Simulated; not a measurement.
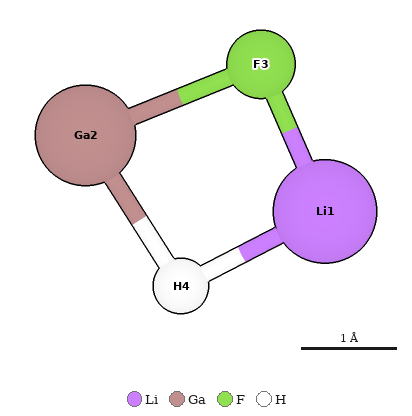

The input geometry (ball-and-stick view, seen on its broad side; atoms are numbered from 1 in the order of the input). Sticks mark near contacts.

**Run report: GaLiHF, single-point calculation**

System: GaLiHF.
Method: RKS wB97M-V/def2-TZVPP.

The geometry comes from this level: PBE0-D4/def2-TZVP.

## Log
```
Functional definition: wB97M-V
  name "wB97M-V"
  cite "Mardirossian & Head-Gordon, J. Chem. Phys. 144, 214110 (2016) doi:10.1063/1.4952647"
  cite "Becke, J. Chem. Phys. 107, 8554 (1997) doi:10.1063/1.475007"
  cite "Vydrov & Van Voorhis, J. Chem. Phys. 133, 244103 (2010) doi:10.1063/1.3521275"
  # Of w^i u^j: cxij and so on, Table III.
  parameter omega = 0.3/bohr
  parameter cx = 0.15
  parameter cx01 = 1.007
  parameter cx10 = 0.259
  parameter css00 = 0.443
  parameter css04 = -1.437
  parameter css10 = -4.535
  parameter css20 = -3.390
  parameter css43 = 4.278
  parameter cos00 = 1.000
  parameter cos10 = 1.358
  parameter cos20 = 2.924
  parameter cos21 = -8.812
  parameter cos60 = -1.390
  parameter cos61 = 9.142
  parameter b = 6.0
  parameter c = 0.01
  gx(w, u) = 1 - cx + cx01*u + cx10*w
  gss(w, u) = css00 + css04*u^4 + css10*w + css20*w^2 + css43*w^4*u^3
  gos(w, u) = cos00 + cos10*w + (cos20 + cos21*u)*w^2 + (cos60 + cos61*u)*w^6
  exchange = spin_sum(e_x_unif_sr(omega)*gx(b97_w, b97_u_x)) + cx*exact_x_sr(omega) + exact_x_lr(omega)
  correlation = spin_sum(e_c_pw_mod_same_spin*gss(b97_w, b97_u_same))
      + integral(e_c_pw_mod_opposite_spin*gos(b97_w_opposite, b97_u_opposite)) + vv10(b, c)
763 factors; their error is unknown
193 factors; integrals over basis functions are off by at most 2.3e-5 eV
mean field evaluation 1: about -55312.1528 eV, gradient 4.4e1 eV
mean field evaluation 2: about -55310.1819 eV, gradient 6.3e1 eV
mean field evaluation 4: about -55315.3092 eV, gradient 1.1e0 eV
mean field evaluation 8: about -55315.4273 eV, gradient 2.8e-2 eV
mean field -55315.42733188 eV, -2032.8044603033 hartree, gradient 6.5e-5 eV, S^2 0.000000; 0 other end points of the search recorded, 0 dependent functions left out
reference -55315.42738726 eV, -2032.8044623384 hartree; 22, 22 occupied and 90, 90 virtual orbitals, 763 factors
Total energy: -55315.42738726 eV, -2032.8044623384 hartree
```

This output came from the following input.

## Input
```yaml
crystal:
  periodic: [false, false, false]
  atoms:
    - {symbol: Li, position_ang: [1.241210, 0.081492, -0.117265]}
    - {symbol: Ga, position_ang: [-1.389614, -0.087289, 0.134888]}
    - {symbol: F, position_ang: [0.165549, 0.959846, 0.847825]}
    - {symbol: H, position_ang: [0.011709, -0.895930, -0.817006]}
basis:
  gaussian: {orbitals: def2-TZVPP}
hamiltonian: {xc: {name: wB97M-V}}
```

Launched with:
```bash
dft run in.yaml --threads 2 --pin off --events-out ev --progress --plain --max-ram 4352MiB
```

## Summary

- outcome: converged
- total energy: −55315.4274 eV
- SCF solution under orbital rotations: stable
- hardware: 2 threads of Intel Xeon @ 2.50GHz, 15 GiB of memory available, shared host
- wall time: 3.5 s (CPU time 6.7 s)
- peak memory: 0.27 GiB
